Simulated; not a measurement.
**NH− (quartet): one geometry, many settings at distance N1–H2 = 3.716 Å**

What do other methods and options give for NH− (quartet) at this geometry, and how long do they take?

Program: an electronic-structure code, Gaussian basis. Level of theory: the settings change from run to run. These are calculated values, not measurements.

13 further runs of the same task are left out: 12 that didn't finish, 1 set aside as unsound or not needed. Runs told in other sessions of the task aren't counted.

### Step 1. What is computed

The geometry derives from a PBE0/def2-TZVPD stationary point (not a proven minimum). One bond is set to the value named and the two fragments are kept rigid.

2 atoms, charge -1, spin multiplicity 4.

Atoms are counted from 1 here; the program's logs count them from 0.

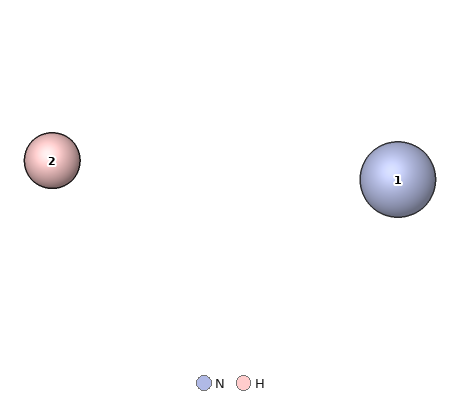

The structure; nitrogen light blue, hydrogen pink; atoms are numbered from 1 in the order of the file.

### Step 2. NEVPT2(5,4)/6-31G*

The input, in.yaml:

```yaml
crystal:
  periodic: [false, false, false]
  atoms:
    - {symbol: N, position_ang: [0.000000, 0.000000, 0.000000]}
    - {symbol: H, position_ang: [0.000000, 0.000000, 3.716000]}
basis:
  gaussian: {orbitals: "6-31G*", point_charges: [{charge: 0.50, position_ang: [2.510, 0.822, 0.821]}]}
total_charge: -1
magnetization: {spin_polarized: false, initial_magnetization: 3}
correlation: {method: sc_nevpt2, electrons: outside_noble_gas, active_space: {window: {electrons: 5, orbitals: 4}, states: [{multiplicity: 4, weights: [0.5, 0.5, 0.5]}]}}
scf: {lower_state_search: full}
```

Started as:

```
$ dft run in.yaml --threads 1 --pin off --events-out ev --progress --plain --max-ram 2393MiB
```

The log of the run:

```text
Functional definition: HF
  name "HF"
  cite "Fock, Z. Phys. 61, 126 (1930) doi:10.1007/BF01340294"
  parent pbe
  exchange = exact_x
  correlation = 0
250 factors; integrals over basis functions are off by at most 8.4e-8 eV
mean field evaluation 1: about -1489.3182 eV, gradient 2.7e1 eV
mean field evaluation 2: about -1489.3185 eV, gradient 2.7e1 eV
mean field evaluation 4: about -1491.8076 eV, gradient 1.9e1 eV
mean field evaluation 8: about -1490.2241 eV, gradient 2.7e1 eV
mean field evaluation 16: about -1492.9647 eV, gradient 5.3e-6 eV
mean field evaluation 32: about -1492.9601 eV, gradient 3.6e-1 eV
mean field evaluation 64: about -1492.7867 eV, gradient 1.8e-1 eV
mean field evaluation 96: about -1492.5975 eV, gradient 6.8e0 eV
mean field evaluation 128: about -1492.7122 eV, gradient 3.9e0 eV
mean field evaluation 160: about -1492.8387 eV, gradient 4.8e0 eV
mean field -1493.22110399 eV, -54.8748634299 hartree, gradient 7.4e-6 eV, S^2 3.750000; 19 other end points of the search recorded, 0 dependent functions left out
reference -1493.22110399 eV, -54.8748634299 hartree; 6, 3 occupied and 11, 14 virtual orbitals, 250 factors
state -1492.93890212 eV, -54.8644927027 hartree
state -1492.77356557 eV, -54.8584166963 hartree
state -1492.75104544 eV, -54.8575890970 hartree
state -1492.93890212 eV, -54.8644927027 hartree; corrected -1495.67865299 eV, -54.9651766901 hartree
state -1492.77356557 eV, -54.8584166963 hartree; corrected -1495.52749155 eV, -54.9596216096 hartree
state -1492.75104544 eV, -54.8575890970 hartree; corrected -1495.48900102 eV, -54.9582071086 hartree
Total energy: -1495.56504852 eV, -54.9610018028 hartree
```

Run time: 0.27 s. Hardware: 1 thread of AMD EPYC 7B13, shared host.

From the report: 4 determinants; active occupations (of the averaged states) 1.33, 1.33, 1.33, 1.00.

### Step 3. HF (UHF)/STO-3G

The input, in.yaml:

```yaml
crystal:
  periodic: [false, false, false]
  atoms:
    - {symbol: N, position_ang: [0.000000, 0.000000, 0.000000]}
    - {symbol: H, position_ang: [0.000000, 0.000000, 3.716000]}
basis:
  gaussian: {orbitals: STO-3G, fitting: {mean_field: def2-universal-jkfit}}
total_charge: -1
magnetization: {spin_polarized: true, initial_magnetization: 3}
hamiltonian: {xc: hf, pseudopotentials: {relativity: none}}
output: {orbitals: {seedname: orbitals}}
```

Launched as before.

The log of the run:

```text
Functional definition: HF
  name "HF"
  cite "Fock, Z. Phys. 61, 126 (1930) doi:10.1007/BF01340294"
  parent pbe
  exchange = exact_x
  correlation = 0
95 factors; integrals over basis functions are off by at most 8.0e-3 eV
mean field evaluation 1: about -1466.0974 eV, gradient 7.5e-1 eV
mean field evaluation 2: about -1466.1069 eV, gradient 4.1e-1 eV
mean field evaluation 4: about -1466.1118 eV, gradient 1.6e-4 eV
mean field -1466.11184540 eV, -53.8786165520 hartree, gradient 3.1e-6 eV, S^2 3.750000; 0 other end points of the search recorded, 0 dependent functions left out
reference -1466.11184540 eV, -53.8786165520 hartree; 6, 3 occupied and 0, 3 virtual orbitals, 95 factors
Total energy: -1466.11184540 eV, -53.8786165520 hartree
```

Run time: 0.06 s. Hardware: 1 thread of AMD EPYC 7B13, shared host.

From the report: ⟨S²⟩ of the determinant 3.750 (pure quartet: 3.75).

### Step 4. MP2 on ROHF/def2-SVP

The input, in.yaml:

```yaml
crystal:
  periodic: [false, false, false]
  atoms:
    - {symbol: N, position_ang: [0.000000, 0.000000, 0.000000]}
    - {symbol: H, position_ang: [0.000000, 0.000000, 3.716000]}
basis:
  gaussian: {orbitals: def2-SVP, fitting: {mean_field: def2-universal-jkfit}}
total_charge: -1
magnetization: {spin_polarized: false, initial_magnetization: 3}
correlation: {method: mp2, electrons: outside_noble_gas}
scf: {lower_state_search: full}
```

The command is unchanged.

The log of the run:

```text
Functional definition: HF
  name "HF"
  cite "Fock, Z. Phys. 61, 126 (1930) doi:10.1007/BF01340294"
  parent pbe
  exchange = exact_x
  correlation = 0
95 factors; integrals over basis functions are off by at most 6.9e-1 eV
mean field evaluation 1: about -1486.8570 eV, gradient 2.7e1 eV
mean field evaluation 2: about -1483.8325 eV, gradient 3.8e1 eV
mean field evaluation 4: about -1488.6497 eV, gradient 2.1e1 eV
mean field evaluation 8: about -1488.6497 eV, gradient 2.1e1 eV
mean field evaluation 16: about -1488.9707 eV, gradient 1.7e1 eV
mean field evaluation 32: about -1488.8884 eV, gradient 4.8e0 eV
mean field evaluation 64: about -1488.8683 eV, gradient 4.6e-3 eV
mean field evaluation 96: about -1488.8683 eV, gradient 2.5e-2 eV
mean field -1490.73264643 eV, -54.7834143015 hartree, gradient 1.8e-6 eV, S^2 3.750000; 12 other end points of the search recorded, 0 dependent functions left out
mean field evaluation 128: about -1490.0041 eV, gradient 1.0e1 eV
1 core orbitals not correlated: weight in the atoms' cores, before any rotation towards them, 1.000 or more for the frozen orbitals, at most 0.000 for the correlated occupied ones
reference -1490.73264643 eV, -54.7834143015 hartree; 5, 2 occupied and 13, 16 virtual orbitals, 95 factors
second order -2.32773547 eV of doubles, -0.06118648 eV of singles
Total energy: -1493.12156839 eV, -54.8712055641 hartree
```

It took 0.21 s on 1 thread of AMD EPYC 7B13, shared host.

### Step 5. CASSCF(3,9)/def2-SVP

The input, in.yaml:

```yaml
crystal:
  periodic: [false, false, false]
  atoms:
    - {symbol: N, position_ang: [0.000000, 0.000000, 0.000000]}
    - {symbol: H, position_ang: [0.000000, 0.000000, 3.716000]}
basis:
  gaussian: {orbitals: def2-SVP}
total_charge: -1
magnetization: {spin_polarized: false, initial_magnetization: 3}
correlation: {active_space: {window: {electrons: 3, orbitals: 9}}}
scf: {lower_state_search: off}
output: {forces: true}
```

The command is unchanged.

The log of the run:

```text
Functional definition: HF
  name "HF"
  cite "Fock, Z. Phys. 61, 126 (1930) doi:10.1007/BF01340294"
  parent pbe
  exchange = exact_x
  correlation = 0
these checks for a lower state are left out or cut short: stability, starts, cluster_reference, orbital_swaps, neighbouring_geometries, increment
192 factors; integrals over basis functions are off by at most 1.1e-4 eV
mean field evaluation 1: about -1486.8591 eV, gradient 2.7e1 eV
mean field evaluation 2: about -1486.8619 eV, gradient 2.7e1 eV
mean field evaluation 4: about -1487.6507 eV, gradient 1.8e1 eV
mean field evaluation 8: about -1488.6497 eV, gradient 2.1e1 eV
mean field evaluation 16: about -1490.7318 eV, gradient 2.8e-6 eV
mean field -1490.73182529 eV, -54.7833841252 hartree, gradient 2.8e-6 eV, S^2 3.750000; 0 other end points of the search recorded, 0 dependent functions left out
reference -1490.73182529 eV, -54.7833841252 hartree; 6, 3 occupied and 13, 16 virtual orbitals, 192 factors
state -1491.16615559 eV, -54.7993454692 hartree
the calculation of the forces begins
Total energy: -1491.16615559 eV, -54.7993454692 hartree
Atom 0 at     0.000000     0.000000     0.000000 Å, force     0.000000     0.000000     0.052852 eV/Å
Atom 1 at     0.000000     0.000000     3.716000 Å, force    -0.000000    -0.000000    -0.052852 eV/Å
Dipole moment:    -0.000000    -0.000000    -3.174911 e Å
Checks for a lower state left out: stability, starts, cluster_reference, orbital_swaps, neighbouring_geometries, increment
```

It took 0.27 s on 1 thread of AMD EPYC 7B13, shared host.

From the report: 84 determinants; active occupations 1.00, 1.00, 1.00, 0.00, 0.00, 0.00, 0.00, 0.00, 0.00.

### Step 6. BCCD(T) on UHF/cc-pVTZ

The input, in.yaml:

```yaml
crystal:
  periodic: [false, false, false]
  atoms:
    - {symbol: N, position_ang: [0.000000, 0.000000, 0.000000]}
    - {symbol: H, position_ang: [0.000000, 0.000000, 3.716000]}
basis:
  gaussian: {orbitals: cc-pVTZ}
total_charge: -1
magnetization: {spin_polarized: true, initial_magnetization: 3}
correlation: {method: bccd_t, electrons: all, diis_vectors: 1}
scf: {lower_state_search: off}
```

Launched as before.

The log of the run:

```text
Functional definition: HF
  name "HF"
  cite "Fock, Z. Phys. 61, 126 (1930) doi:10.1007/BF01340294"
  parent pbe
  exchange = exact_x
  correlation = 0
these checks for a lower state are left out or cut short: stability, starts, cluster_reference, orbital_swaps, neighbouring_geometries, increment
243 factors; integrals over basis functions are off by at most 2.5e-4 eV
mean field evaluation 1: about -1490.5777 eV, gradient 2.0e1 eV
mean field evaluation 2: about -1490.5804 eV, gradient 2.0e1 eV
mean field evaluation 4: about -1493.0453 eV, gradient 1.1e0 eV
mean field evaluation 8: about -1493.0630 eV, gradient 3.3e-3 eV
mean field -1493.06299384 eV, -54.8690529891 hartree, gradient 2.8e-6 eV, S^2 3.756597; 0 other end points of the search recorded, 0 dependent functions left out
reference -1493.06299384 eV, -54.8690529891 hartree; 6, 3 occupied and 38, 41 virtual orbitals, 243 factors
second order -3.51219489 eV of doubles, -0.00000000 eV of singles
cycle   1  -3.97767256 eV  change   -4.7e-1 eV  update   4.7e-2
cycle   2  -4.13951764 eV  change   -1.6e-1 eV  update   1.8e-2
cycle   3  -4.13836309 eV  change    1.2e-3 eV  update   1.1e-2
cycle   4  -4.14736981 eV  change   -9.0e-3 eV  update   7.5e-3
cycle   5  -4.14443533 eV  change    2.9e-3 eV  update   7.4e-3
cycle   6  -4.14503956 eV  change   -6.0e-4 eV  update   5.8e-3
cycle   7  -4.14626116 eV  change   -1.2e-3 eV  update   6.6e-3
cycle   8  -4.14293895 eV  change    3.3e-3 eV  update   6.9e-3
cycle   9  -4.14607843 eV  change   -3.1e-3 eV  update   2.7e-3
cycle  10  -4.14660937 eV  change   -5.3e-4 eV  update   2.4e-3
cycle  11  -4.14843146 eV  change   -1.8e-3 eV  update   1.7e-3
cycle  12  -4.14758588 eV  change    8.5e-4 eV  update   1.8e-3
cycle  13  -4.14755337 eV  change    3.3e-5 eV  update   1.5e-3
cycle  14  -4.14797048 eV  change   -4.2e-4 eV  update   1.6e-3
cycle  15  -4.14871060 eV  change   -7.4e-4 eV  update   1.4e-3
cycle  16  -4.14826820 eV  change    4.4e-4 eV  update   1.4e-3
cycle  17  -4.14797366 eV  change    2.9e-4 eV  update   1.1e-3
cycle  18  -4.14771724 eV  change    2.6e-4 eV  update   9.4e-4
cycle  19  -4.14804068 eV  change   -3.2e-4 eV  update   3.6e-4
cycle  20  -4.14802803 eV  change    1.3e-5 eV  update   3.7e-4
cycle  21  -4.14814219 eV  change   -1.1e-4 eV  update   3.1e-4
cycle  22  -4.14809507 eV  change    4.7e-5 eV  update   3.1e-4
cycle  23  -4.14813294 eV  change   -3.8e-5 eV  update   2.5e-4
cycle  24  -4.14809273 eV  change    4.0e-5 eV  update   2.1e-4
cycle  25  -4.14812951 eV  change   -3.7e-5 eV  update   1.0e-4
cycle  26  -4.14811781 eV  change    1.2e-5 eV  update   1.0e-4
cycle  27  -4.14812002 eV  change   -2.2e-6 eV  update   8.8e-5
cycle  28  -4.14810775 eV  change    1.2e-5 eV  update   8.2e-5
cycle  29  -4.14811315 eV  change   -5.4e-6 eV  update   4.2e-5
cycle  30  -4.14810788 eV  change    5.3e-6 eV  update   3.3e-5
cycle  31  -4.14810781 eV  change    7.7e-8 eV  update   2.6e-5
cycle  32  -4.14810486 eV  change    2.9e-6 eV  update   2.4e-5
cycle  33  -4.14810438 eV  change    4.8e-7 eV  update   1.8e-5
cycle  34  -4.14810225 eV  change    2.1e-6 eV  update   1.4e-5
cycle  35  -4.14810299 eV  change   -7.4e-7 eV  update   8.9e-6
perturbative correction -0.07460870 eV, -0.0027418192 hartree
Total energy: -1497.28570553 eV, -55.0242347814 hartree
Checks for a lower state left out: stability, starts, cluster_reference, orbital_swaps, neighbouring_geometries, increment
```

Run time: 1.4 s. Hardware: 1 thread of AMD EPYC 7B13, shared host.

From the report: ⟨S²⟩ of the determinant 3.757 (pure quartet: 3.75); correlation -4.2227 eV; largest double amplitude 0.09.

### Step 7. NEVPT4(SD)(7,7)/aug-cc-pVDZ

The input, in.yaml:

```yaml
crystal:
  periodic: [false, false, false]
  atoms:
    - {symbol: N, position_ang: [0.000000, 0.000000, 0.000000]}
    - {symbol: H, position_ang: [0.000000, 0.000000, 3.716000]}
basis:
  gaussian: {orbitals: aug-cc-pVDZ}
total_charge: -1
magnetization: {spin_polarized: false, initial_magnetization: 3}
correlation: {method: fic_nevpt4_sd, electrons: outside_noble_gas, active_space: {window: {electrons: 7, orbitals: 7}, states: [{multiplicity: 4, weights: [1, 1]}, {multiplicity: 6, weights: [1]}]}}
scf: {lower_state_search: full}
```

Launched as before.

The log of the run:

```text
Functional definition: HF
  name "HF"
  cite "Fock, Z. Phys. 61, 126 (1930) doi:10.1007/BF01340294"
  parent pbe
  exchange = exact_x
  correlation = 0
506 factors; integrals over basis functions are off by at most 1.4e-7 eV
mean field evaluation 1: about -1482.1528 eV, gradient 3.7e1 eV
mean field evaluation 2: about -1482.1519 eV, gradient 3.7e1 eV
mean field evaluation 4: about -1489.4492 eV, gradient 2.1e1 eV
mean field evaluation 8: about -1486.5832 eV, gradient 2.9e1 eV
mean field evaluation 16: about -1491.6127 eV, gradient 1.4e-5 eV
mean field evaluation 32: about -1491.6369 eV, gradient 2.2e-2 eV
mean field evaluation 64: about -1491.6370 eV, gradient 2.6e-6 eV
mean field evaluation 96: about -1491.6127 eV, gradient 4.7e-6 eV
mean field evaluation 128: about -1493.2021 eV, gradient 2.5e0 eV
mean field evaluation 160: about -1491.6154 eV, gradient 1.4e0 eV
mean field -1493.27497974 eV, -54.8768433274 hartree, gradient 3.0e-6 eV, S^2 3.750000; 13 other end points of the search recorded, 0 dependent functions left out
reference -1493.27497974 eV, -54.8768433274 hartree; 6, 3 occupied and 26, 29 virtual orbitals, 506 factors
state -1493.98253654 eV, -54.9028455600 hartree
state -1491.83167122 eV, -54.8238027173 hartree
state -1493.98253654 eV, -54.9028455600 hartree; corrected -1496.78542933 eV, -55.0058499703 hartree
state -1491.83167122 eV, -54.8238027173 hartree; corrected -1494.27247399 eV, -54.9135005650 hartree
state -1491.82414344 eV, -54.8235260766 hartree
state -1491.82414344 eV, -54.8235260766 hartree; corrected -1494.25544231 eV, -54.9128746621 hartree
state -1493.73860059 eV, -54.8938810792 hartree
state -1492.10787483 eV, -54.8339530130 hartree
state -1493.73860059 eV, -54.8938810792 hartree; corrected -1496.82763480 eV, -55.0074009926 hartree
state -1492.10787483 eV, -54.8339530130 hartree; corrected -1495.68476566 eV, -54.9654013263 hartree
state -1491.49219017 eV, -54.8113270192 hartree
state -1491.49219017 eV, -54.8113270192 hartree; corrected -1494.28517825 eV, -54.9139674378 hartree
state -1493.73860059 eV, -54.8938810792 hartree; corrected -1496.82763480 eV, -55.0074009926 hartree
state -1492.10787483 eV, -54.8339530130 hartree; corrected -1495.68476566 eV, -54.9654013263 hartree
state -1491.49219017 eV, -54.8113270192 hartree; corrected -1494.28517825 eV, -54.9139674378 hartree
WARN: the results are in doubt because another end's mean lies 0.100 eV lower, and its corrected mean 0.495 eV higher
Total energy: -1495.59919290 eV, -54.9622565856 hartree
In doubt: another end's mean lies 0.100 eV lower, and its corrected mean 0.495 eV higher
```

It took 4.6 s on 1 thread of AMD EPYC 7B13, shared host.

From the report: 128 determinants; active occupations (of the averaged states) 2.00, 1.25, 1.24, 1.00, 1.00, 0.42, 0.09. The program marks this result as in doubt; its last lines say why.

### Step 8. The runs in one table

 † marks a result that the program doubts.

| level | correlated | functions | energy (eV) | time |
| --- | --- | --- | --- | --- |
| NEVPT2(5,4)/6-31G* (mean of several states, beside a point charge) | outside noble gas | 17 | -1495.5650 | 0.27 s |
| HF (UHF)/STO-3G |  | 6 | -1466.1118 | 0.06 s |
| MP2 on ROHF/def2-SVP | outside noble gas | 19 | -1493.1216 | 0.21 s |
| CASSCF(3,9)/def2-SVP |  | 19 | -1491.1662 | 0.27 s |
| BCCD(T) on UHF/cc-pVTZ | all | 44 | -1497.2857 | 1.4 s |
| NEVPT4(SD)(7,7)/aug-cc-pVDZ (mean of several states) † | outside noble gas | 32 | -1495.5992 | 4.6 s |

### Step 9. Results

| quantity | value |
| --- | --- |
| runs | 6 |
| quickest | HF (UHF)/STO-3G, 0.06 s |
| slowest | NEVPT4(SD)(7,7)/aug-cc-pVDZ (mean of several states) †, 4.6 s |

**Reading.** Total energies in different bases, with other cores or another treatment of relativity can't be set against each other. NEVPT4(SD)(7,7)/aug-cc-pVDZ (mean of several states) † took 77 times as long as HF (UHF)/STO-3G; the jobs differ in more than the method.

The anion's highest level is positive in at least one run, so there the basis alone may hold the extra electron.
